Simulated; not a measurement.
# Atoms in ZrGeSe

ZrGeSe, tetragonal, space group P4/nmm (No. 129), a = 3.683 Å and c = 8.256 Å. This is the relaxed structure, by PBEsol.

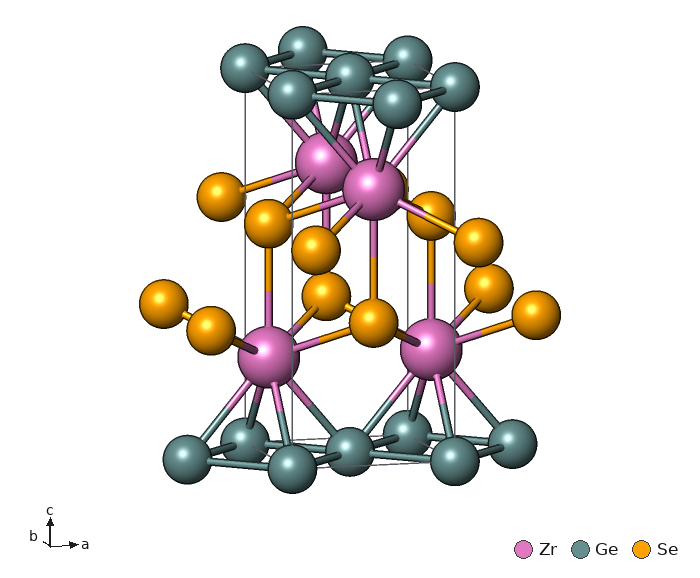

Thin lines mark the conventional cell. Atoms beyond the cell are drawn where they complete the neighbours of those inside.

Each Zr has five Se and four Ge neighbours, eight at 2.78–2.85 Å and one at 2.94 Å. Each Ge is bound to four Ge and four Zr. Each Se is bound to five Zr. The bonds link all atoms into one three-dimensional net.

The conventional cell holds 2 formula units in 112.0 Å³, which makes a density of 7.20 g/cm³.

The run (cell relaxation, PBEsol, ZrGeSe, 6 atoms, k-mesh 12×12×6, cutoff 420 eV) took 41 s on 4 threads of Intel Xeon 6975P-C (Granite Rapids), shared host.
